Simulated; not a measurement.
# Optical spectrum of Nb3Sn, level by level

How far do the settings move the optical read-outs of Nb3Sn?

Calculated with an electronic-structure code; DFT, PBE, plane-wave PAW, default files, scalar-relativistic, independent-particle optical response without local fields.

## Step 1: The structure

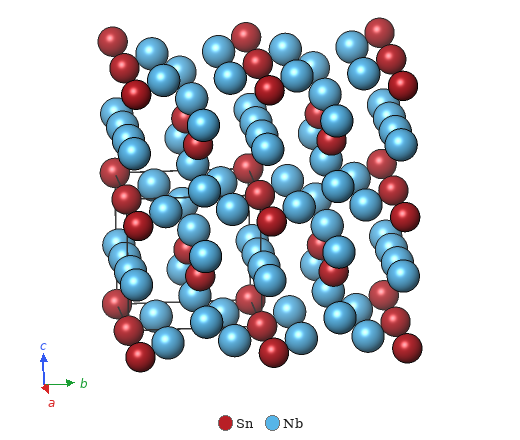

The starting structure, seen slightly off an axis (tin red, niobium blue). 2×2×2 cells are drawn. Some periodic images of atoms are drawn too.

## Step 2: Spectrum

With the density converged, the vertical transitions are summed over the zone.

File input.yaml:

```yaml
crystal:
  lattice:
    - [5.2821, 0.0, 0.0]
    - [0.0, 5.2821, 0.0]
    - [0.0, 0.0, 5.2821]
  atoms:
    - { symbol: Sn, position: [0.5, 0.5, 0.5] }
    - { symbol: Sn, position: [0.0, 0.0, 0.0] }
    - { symbol: Nb, position: [0.0, 0.5, 0.25] }
    - { symbol: Nb, position: [0.0, 0.5, 0.75] }
    - { symbol: Nb, position: [0.5, 0.25, 0.0] }
    - { symbol: Nb, position: [0.75, 0.0, 0.5] }
    - { symbol: Nb, position: [0.5, 0.75, 0.0] }
    - { symbol: Nb, position: [0.25, 0.0, 0.5] }
kpoints:
  mp_grid: { grid: [4, 4, 4] }
scf:
  occupations: { method: fermi_dirac, width: 0.05 }
hamiltonian:
  xc: pbe
  pseudopotentials: { kind: paw }
output:
  optics:
    e_range: [0, 14]
    de: 0.05
    sigma: 0.15
    drude_damping: 0.05
    nscf_kmesh: { grid: [4, 4, 4] }
    bands: { spectra_wanted_up_to: 14 }
```

Launch:

```console
$ dft run input.yaml --threads 4 --pin off --max-ram 8192MiB --backend cpu --events-out ev --progress --plain --runs-dir out
```

Numbers of over 12 decimals in the logs are rounded to 6 here.

The log of the run:

```text
[...]
Crystal: 8 atoms, lattice volume = 147.374 Å³
Basis set: ecut = 420 eV, 2897 PW (Γ)
Bands: 64, of which v1, the nominal top of the filled ones, is band 53 counted from 1 (52 counted from 0)
[...]
Space group: Pm-3n (ITA 223), of the structure as read, at distance tolerance 5.3e-5 Å
k-points: 10 of 64
[...]
SCF 1 converged in 9 iterations: F = -39363.553758 eV  dr2 = 5.75e-13
[...]
SCF converged after 9 iterations
Free energy (F): -39363.553758 eV
[...]
Fermi energy:    17.316447 eV
[...]
(head of the table of spectra)
# intraband_term = drude
# n_periodic_directions = 3
# eps1_interband_at_0(xx yy zz xy xz yz) = 474.071471 474.071471 474.071471 -0.000000 0.000000 0.000000
# eps1_interband_at_0_completed(xx yy zz) = 474.198523 474.198523 474.198523
# k_sum = mesh_cells
# eps2_relative_error = 0.0019
# drude_weight_relative_error = 0.0089
# eps1_interband_at_0_relative_error = 0.0074
# f_sum_interband_n_eff(xx yy zz) = 72.632738 72.632738 72.632738
# f_sum_interband_n_eff_momentum_only(xx yy zz) = 59.883384 59.883384 59.883384
# fermi_ev = 17.282720
# fermi_mp_grid = 4 4 4
# fermi_mp_shift = 0 0 0
# occupation_method = fermi_dirac
# smearing_width_ev = 5e-2
# drude_damping_ev = 5e-2
# drude_plasma_energy_squared_ev2(xx yy zz xy xz yz) = 12.338008 12.338008 12.338008 0.000000 0.000000 0.000000
# drude_plasma_energy_ev(xx yy zz) = 3.512550 3.512550 3.512550
# f_sum_intraband_n_eff(xx yy zz) = 1.318713 1.318713 1.318713
# f_sum_n_eff(xx yy zz) = 73.951451 73.951451 73.951451 of n_electrons = 106.000000
```

Wall time 42 s (4 threads of AMD EPYC 9R14 (Zen 4), shared host); peak memory 1.5 GiB.

Read-outs, printed or worked out from the files:

- main peak of the optical conductivity above 1 eV, first axis: 2.815 eV
- Drude plasma energy, first axis: 3.513 eV
- bands summed: 113
- spectra valid up to: 20.38 eV
- program's estimate of the k-sum error in Im epsilon: 0.19 %
- electrons in the f-sum: 73.95

The Im ε, any direction by photon energy; read off at these points:

```tsv
photon energy (eV)	Im ε, any direction
1.0	39.2
1.2	43.1
2.0	25.6
3.0	21.9
4.0	14.6
5.0	9.31
6.0	9.62
7.0	6.68
8.0	5.23
9.0	3.22
10.0	3.09
11.0	2.67
12.0	1.96
13.0	1.54
14.0	1.04
```

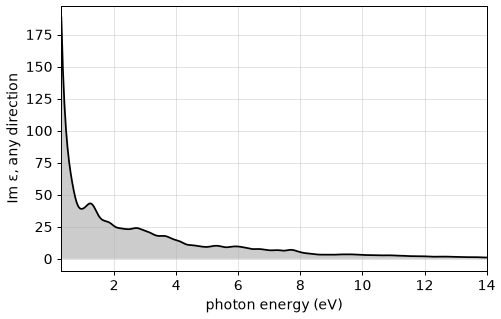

Im ε, any direction, plotted against photon energy.

The Im ε, any direction has a distinct peak at 1.25 eV. 

## Step 3: Functional LDA

The cell stays as it is, so only the potential changes with the functional.

This step: DFT, LDA, plane-wave PAW, default files, scalar-relativistic, independent-particle optical response without local fields.

Edit input.yaml of step 2 so:

```diff
@@ -19,3 +19,3 @@
 hamiltonian:
-  xc: pbe
+  xc: lda
   pseudopotentials: { kind: paw }
```

The log of the run:

```text
[...]
Crystal: 8 atoms, lattice volume = 147.374 Å³
Basis set: ecut = 420 eV, 2897 PW (Γ)
Bands: 64, of which v1, the nominal top of the filled ones, is band 53 counted from 1 (52 counted from 0)
[...]
k-points: 10 of 64
[...]
SCF 1 converged in 9 iterations: F = -38416.337742 eV  dr2 = 5.63e-13
[...]
SCF converged after 9 iterations
Free energy (F): -38416.337742 eV
[...]
Fermi energy:    17.018994 eV
[...]
(head of the table of spectra)
# intraband_term = drude
# n_periodic_directions = 3
[...]
# eps1_interband_at_0_completed(xx yy zz) = 481.600745 481.600745 481.600745
# k_sum = mesh_cells
# eps2_relative_error = 0.0020
# drude_weight_relative_error = 0.0097
# eps1_interband_at_0_relative_error = 0.0076
# f_sum_interband_n_eff(xx yy zz) = 72.682016 72.682016 72.682016
# f_sum_interband_n_eff_momentum_only(xx yy zz) = 60.029658 60.029658 60.029658
# fermi_ev = 16.986485
# fermi_mp_grid = 4 4 4
# fermi_mp_shift = 0 0 0
# occupation_method = fermi_dirac
# smearing_width_ev = 5e-2
# drude_damping_ev = 5e-2
[...]
# drude_plasma_energy_ev(xx yy zz) = 3.512255 3.512255 3.512255
# f_sum_intraband_n_eff(xx yy zz) = 1.318492 1.318492 1.318492
# f_sum_n_eff(xx yy zz) = 74.000508 74.000508 74.000508 of n_electrons = 106.000000
```

Wall time 43 s (4 threads); peak memory 1.5 GiB.

Numbers from this step:

```
main peak of the optical conductivity above 1 eV, first axis : 2.775 eV
Drude plasma energy, first axis                              : 3.512 eV
spectra valid up to                                          : 20.36 eV
program's estimate of the k-sum error in Im epsilon          : 0.2 %
electrons in the f-sum                                       : 74.00
```

The runs together. Im ε against photon energy; read off at these points:

```tsv
photon energy (eV)	base run	functional LDA
1.0	39.2	40.1
1.2	43.1	44.0
2.0	25.6	25.7
3.0	21.9	21.9
4.0	14.6	14.6
5.0	9.31	9.59
6.0	9.62	9.73
7.0	6.68	6.70
8.0	5.23	4.92
9.0	3.22	3.14
10.0	3.09	2.87
11.0	2.67	2.54
12.0	1.96	1.94
13.0	1.54	1.53
14.0	1.04	1.03
```

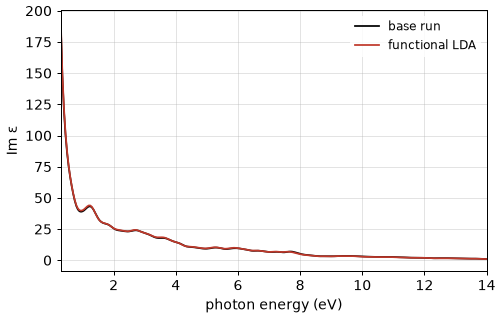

Im ε against photon energy.

The conductivity's main peak above 1 eV goes from 2.82 to 2.78 eV and the Drude plasma energy along the first axis stays at 3.51 eV, at about the same cost.

## Step 4: Functional r2SCAN

r2SCAN is a meta-GGA; through the kinetic-energy density it tends to open gaps somewhat over a GGA.

This step: DFT, r2SCAN, plane-wave PAW, default files, scalar-relativistic, independent-particle optical response without local fields.

Edit input.yaml of step 3 so:

```diff
@@ -19,3 +19,3 @@
 hamiltonian:
-  xc: lda
+  xc: r2scan
   pseudopotentials: { kind: paw }
```

The log of the run:

```text
[...]
Crystal: 8 atoms, lattice volume = 147.374 Å³
Basis set: ecut = 500 eV, 3743 PW (Γ), exchange–correlation on 160×160×160 points (64 copies of the dense FFT grid, shifted against one another)
Bands: 64, of which v1, the nominal top of the filled ones, is band 53 counted from 1 (52 counted from 0)
[...]
k-points: 10 of 64
[...]
SCF 1 converged in 9 iterations: F = -39460.917088 eV  dr2 = 9.46e-12
[...]
SCF converged after 9 iterations
Free energy (F): -39460.917088 eV
[...]
Fermi energy:    17.299749 eV
[...]
(head of the table of spectra)
# intraband_term = drude
# n_periodic_directions = 3
[...]
# eps1_interband_at_0_completed(xx yy zz) = 425.520557 425.520557 425.520557
# k_sum = mesh_cells
# eps2_relative_error = 0.0020
# drude_weight_relative_error = 0.0076
# eps1_interband_at_0_relative_error = 0.0074
# f_sum_interband_n_eff(xx yy zz) = 76.134435 76.134435 76.134435
# f_sum_interband_n_eff_momentum_only(xx yy zz) = 57.238256 57.238256 57.238256
# fermi_ev = 17.251802
# fermi_mp_grid = 4 4 4
# fermi_mp_shift = 0 0 0
# occupation_method = fermi_dirac
# smearing_width_ev = 5e-2
# drude_damping_ev = 5e-2
[...]
# drude_plasma_energy_ev(xx yy zz) = 3.650756 3.650756 3.650756
# f_sum_intraband_n_eff(xx yy zz) = 1.424528 1.424528 1.424528
# f_sum_n_eff(xx yy zz) = 77.558962 77.558962 77.558962 of n_electrons = 106.000000
```

Run time: 55 s. Hardware: 4 threads; peak memory 1.9 GiB; 3.4 min of CPU time.

This step gave:

```
main peak of the optical conductivity above 1 eV, first axis : 3.147 eV
Drude plasma energy, first axis                              : 3.651 eV
spectra valid up to                                          : 21.48 eV
electrons in the f-sum                                       : 77.56
```

The runs together. Table of Im ε by photon energy; read off at these points:

```tsv
photon energy (eV)	base run	functional r2SCAN
1.0	39.2	33.7
1.2	43.1	36.2
2.0	25.6	26.2
3.0	21.9	21.7
4.0	14.6	15.4
5.0	9.31	9.02
6.0	9.62	8.12
7.0	6.68	7.44
8.0	5.23	5.94
9.0	3.22	3.37
10.0	3.09	3.59
11.0	2.67	2.87
12.0	1.96	2.22
13.0	1.54	1.67
14.0	1.04	1.29
```

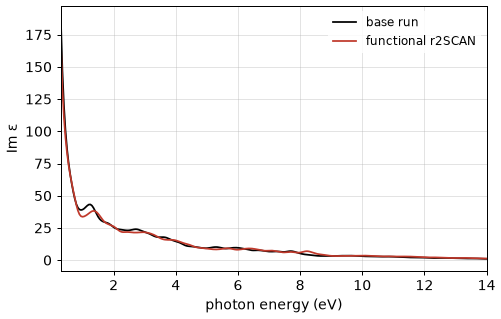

Im ε against photon energy.

The conductivity's main peak above 1 eV goes from 2.82 to 3.15 eV and the Drude plasma energy along the first axis goes from 3.51 to 3.65 eV, at 1.3 times the base run's time.

## Step 5: Spin-orbit coupling

Does spin-orbit coupling matter here? It needs spinor wave functions, so it costs several times more.

This step: DFT, PBE, plane-wave PAW, default files, with spin-orbit coupling, independent-particle optical response without local fields.

Edit input.yaml of step 4 so:

```diff
@@ -19,4 +19,7 @@
 hamiltonian:
-  xc: r2scan
-  pseudopotentials: { kind: paw }
+  xc: pbe
+  pseudopotentials: { kind: paw_fr }
+magnetization:
+  noncollinear: true
+  spin_orbit: true
 output:
```

The log of the run:

```text
[...]
Crystal: 8 atoms, lattice volume = 147.374 Å³
Basis set: ecut = 420 eV, 2897 PW (Γ)
Bands: 128, of which v1, the nominal top of the filled ones, is band 106 counted from 1 (105 counted from 0)
[...]
k-points: 10 of 64
[...]
SCF 1 converged in 10 iterations: F = -39373.865468 eV  dr2 = 3.69e-12
[...]
SCF converged after 10 iterations
Magnetization: |M| = 0.0000 μB,  M = (+0.0000, +0.0000, +0.0000) μB
[...]
Free energy (F): -39373.865468 eV
[...]
Fermi energy:    17.314552 eV
[...]
(head of the table of spectra)
# intraband_term = drude
# n_periodic_directions = 3
[...]
# eps1_interband_at_0_completed(xx yy zz) = 517.489850 517.489850 517.489850
# k_sum = mesh_cells
# eps2_relative_error = 0.0019
# drude_weight_relative_error = 0.0081
# eps1_interband_at_0_relative_error = 0.0045
# f_sum_interband_n_eff(xx yy zz) = 72.722902 72.722902 72.722902
# f_sum_interband_n_eff_momentum_only(xx yy zz) = 59.963284 59.963284 59.963284
# fermi_ev = 17.281064
# fermi_mp_grid = 4 4 4
# fermi_mp_shift = 0 0 0
# occupation_method = fermi_dirac
# smearing_width_ev = 5e-2
# drude_damping_ev = 5e-2
[...]
# drude_plasma_energy_ev(xx yy zz) = 3.399365 3.399365 3.399365
# f_sum_intraband_n_eff(xx yy zz) = 1.235096 1.235096 1.235096
# f_sum_n_eff(xx yy zz) = 73.957998 73.957998 73.957998 of n_electrons = 106.000000
```

It took 9 min on 4 threads; peak memory 3.6 GiB.

Read-outs, printed or worked out from the files:

```
main peak of the optical conductivity above 1 eV, first axis : 2.819 eV
Drude plasma energy, first axis                              : 3.399 eV
bands summed                                                 : 226
spectra valid up to                                          : 20.36 eV
program's estimate of the k-sum error in Im epsilon          : 0.19 %
electrons in the f-sum                                       : 73.96
```

The runs together. The Im ε by photon energy; read off at these points:

```tsv
photon energy (eV)	base run	spin-orbit coupling
1.0	39.2	39.3
1.2	43.1	43.0
2.0	25.6	25.5
3.0	21.9	21.8
4.0	14.6	14.6
5.0	9.31	9.28
6.0	9.62	9.57
7.0	6.68	6.34
8.0	5.23	5.32
9.0	3.22	3.25
10.0	3.09	3.10
11.0	2.67	2.67
12.0	1.96	1.98
13.0	1.54	1.55
14.0	1.04	1.06
```

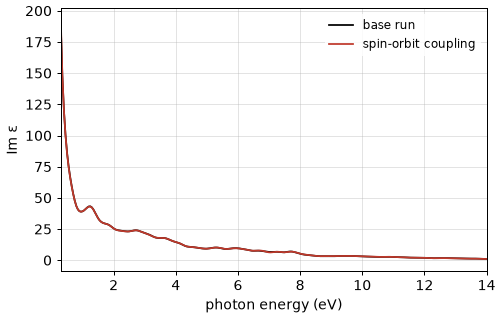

Im ε against photon energy.

The conductivity's main peak above 1 eV stays at 2.82 eV and the Drude plasma energy along the first axis goes from 3.51 to 3.40 eV, at 13 times the base run's time.

## Step 6: Runs side by side

Times are for 4 threads of AMD EPYC 9R14 (Zen 4), shared host. The runs compared:

```tsv
no.	run	Drude plasma energy, first axis (eV)	main peak of the optical conductivity above 1 eV, first axis (eV)	time	memory (GiB)
1	spectrum	3.513	2.815	42 s	1.5
2	functional LDA	3.512	2.775	43 s	1.5
3	functional r2SCAN	3.651	3.147	55 s	1.9
4	spin-orbit coupling	3.399	2.819	9 min	3.6
```

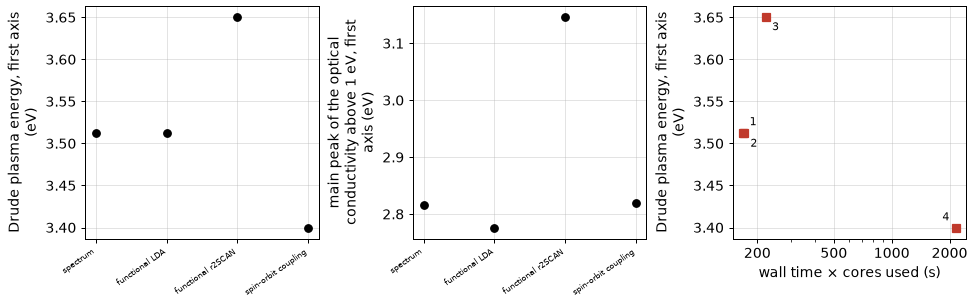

The series as plots; the last panel sets the first result against cost, with the runs numbered as in the table.

## Step 7: Results

| Quantity | Value |
| --- | --- |
| main peak of the optical conductivity above 1 eV, first axis | 2.82 eV |
| Drude plasma energy, first axis | 3.51 eV |

The Drude plasma energy along the first axis moves most in “functional r2SCAN” (+4 %) and “spin-orbit coupling” (-3 %). It changes by under 1 % in “functional LDA”. Along x the bare Drude plasma energy is 3.5 eV; Re ε first rises through zero at 0.93 eV, far lower, because interband transitions screen the carriers. Im ε is 39 there, so the loss peak at that energy is weak. Across the runs of step 6 the Drude plasma energy, first axis runs from 3.40 eV (spin-orbit coupling) to 3.65 eV (functional r2SCAN), while the wall time spans a factor of 13. In the base run ε includes the program's bounded estimate of what the bands above those summed add. The carriers' damping of 0.05 eV is typed, not computed; at 0.8 eV the carriers give 3 % of Im ε along the first axis; the rest comes from the sum over bands, which at low energy also holds close bands and the noise of the mesh. Spin-orbit coupling is left out of the base run although heavy atoms are present. The Fermi-Dirac width of 0.05 eV acts as an electron temperature of 580 K in the carriers' term.

[Logs are printed without paths, hosts, clocks, repeated set-up lines and the standing remarks that a program may print on its own settings, such as how far it seeks lower states.]

[Hosts, paths, dates, database ids (printed as entryN), source tags and the programs' standing remarks are cut or masked in the printed files.]
